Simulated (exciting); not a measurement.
# The O K edge of Bi₂O₃ from the Bethe–Salpeter equation

Bi₂O₃ (space group P3̄m1, No. 164); a = 3.854 Å and c = 5.927 Å. The absorbing O atom has six Bi at 2.65 Å and six O at 3.12 Å as nearest neighbours. The O K edge comes from the Bethe–Salpeter equation on LDA bands in exciting, an all-electron program, with 27 empty bands on 4 × 4 × 3 k-points and a Lorentzian half width of 0.45 eV. The legend names which part of the interaction between the excited electron and the core hole is kept.

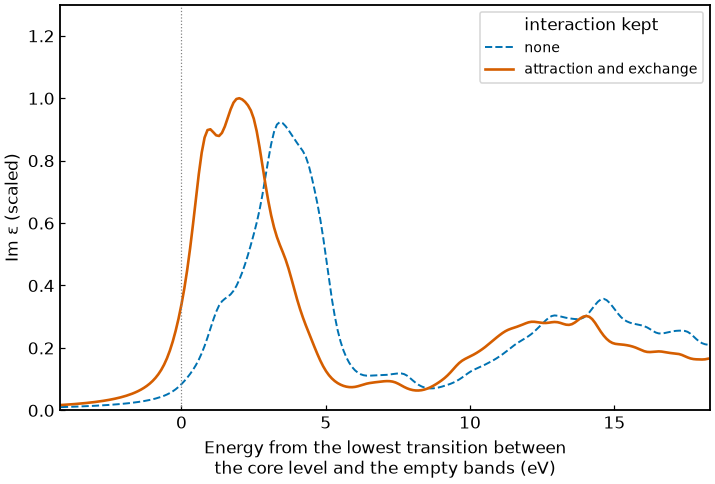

In the range drawn the curve without any interaction is highest at 3.4 eV, the one with the full interaction at 2.0 eV. Of the absorption drawn, the part below 3 eV rises from 21 to 47 %: the attraction between the electron and the hole moves weight down. The first bright line lies 0.2 eV below the plot's zero, too little on such a mesh to tell whether the core hole binds the electron. On 48 k-points such energies aren't converged. With 48 k-points the small features at higher energy aren't all real. Absolute edge energies aren't given, since Kohn–Sham levels miss them by far. The crystal has two inequivalent O sites; this is one of them. The run says nothing on whether this crystal structure is the stable one.

Unless a measurement is named, the values are calculated.

What the underlying runs cost (exciting, LDA, LAPW, Bi2O3, 5 atoms, k-mesh 4×4×3), on shared hosts:

| run | empty bands | hardware | wall time |
| --- | --- | --- | --- |
| SCF | – | 2 MPI ranks of Arm Neoverse V2 | 38 s |
| core-level BSE, from stored matrix elements | 27 | 2 MPI ranks of Arm Neoverse V2 | 14 min |
| independent-particle core spectrum, from stored matrix elements | 27 | 2 threads of Arm Neoverse V2 | 3 s |

Each time is that of one step. Some steps read the files of earlier runs, which need not all be listed here.
